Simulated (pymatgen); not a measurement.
# X-ray and neutron powder patterns of SiO₂

SiO₂ (space group I4₁22, No. 98), with a = 5.676 Å and c = 11.320 Å (computed by DFT). The two patterns below are simulations from the same structure, for X-rays of 0.1173 Å and neutrons of 1.1545 Å (without magnetic scattering). The axis Q = 4π sin θ/λ doesn’t depend on the wavelength, so lines of the same planes stand at the same place.

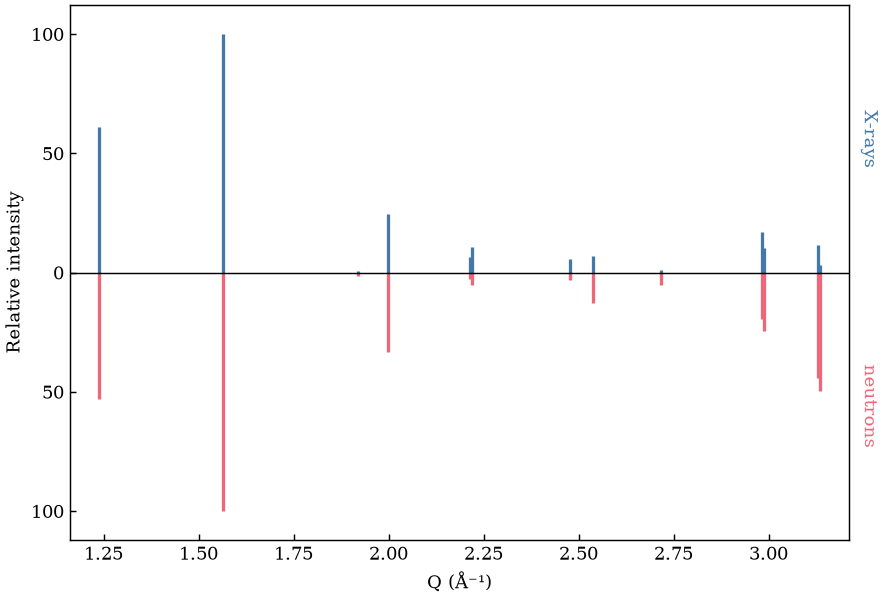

(110), at d = 4.013 Å, is the strongest line with both in the range shown. (204) goes from 3 % with X-rays to 50 % with neutrons. X-rays scatter from electrons, so Si with 14 of them outweighs O with 8, and the atoms' scattering falls off towards high Q. Neutrons scatter from nuclei, without such a fall-off, and with scattering lengths that have nothing to do with the number of electrons: 4.1 fm for Si and 5.8 fm for O. Both patterns are scaled to their strongest line in the range shown; lines under about 0.5 % are missing. This is not the usual form of SiO₂, which has the space group P3₁21.

Wall times of the underlying runs (pymatgen, SiO2), all on 1 thread of Arm Neoverse N1, shared host:

| run | wall time |
| --- | --- |
| X-ray powder pattern | 3.6 s |
| neutron powder pattern | 2.6 s |
